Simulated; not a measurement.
# GaSe: reflectivity and absorption

GaSe in the hexagonal space group P6₃/mmc, a = 3.742 Å and c = 15.919 Å. The program computed the response with r²SCAN, from independent transitions between the bands, on a mesh of 9 × 9 × 2 k-points with the bands interpolated in between, with Gaussian lines of 0.17 eV full width. The curves follow from the dielectric function for the field across the optic axis.

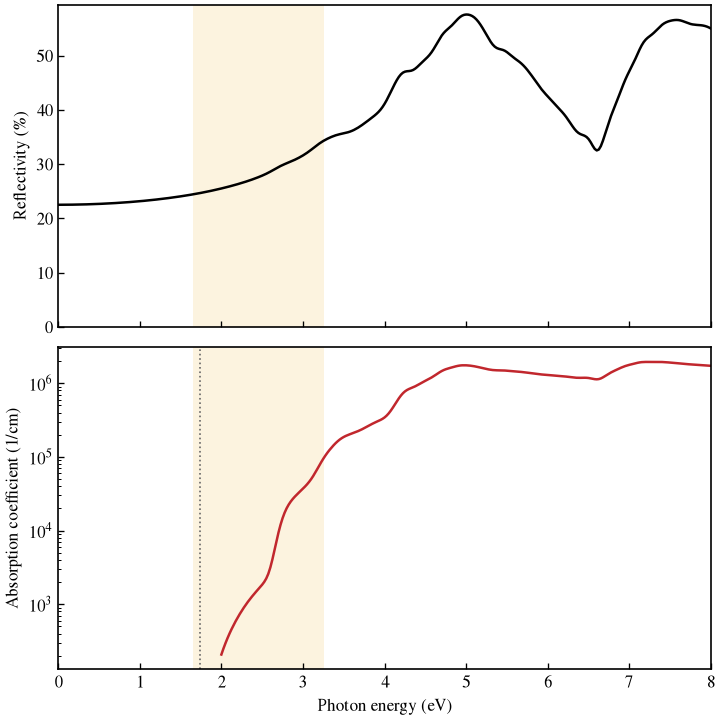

At normal incidence a surface in air reflects 23.2 % of light of 1.0 eV. The dotted line marks the smallest vertical gap, 1.74 eV. The absorption curve is drawn from 2.0 eV on, since nearer the gap the width of the lines shapes it. At 3.0 eV the coefficient is 37000 per cm, so the intensity falls to 1/e within 269 nm. Visible light is shaded.

Excitons are missing, so measured absorption is stronger near its onset. Local fields are left out too. Since r²SCAN tends to underestimate gaps, a measured spectrum probably starts at higher energy, and what the run absorbs below the true gap is an error of the functional.

Cost of the run (SCF, optical response and bands, r2SCAN, GaSe, 8 atoms, k-mesh 7×7×2, cutoff 500 eV, dense mesh 9×9×2): 92 s of wall time on 8 threads of Intel Xeon at 2.70GHz, shared host.
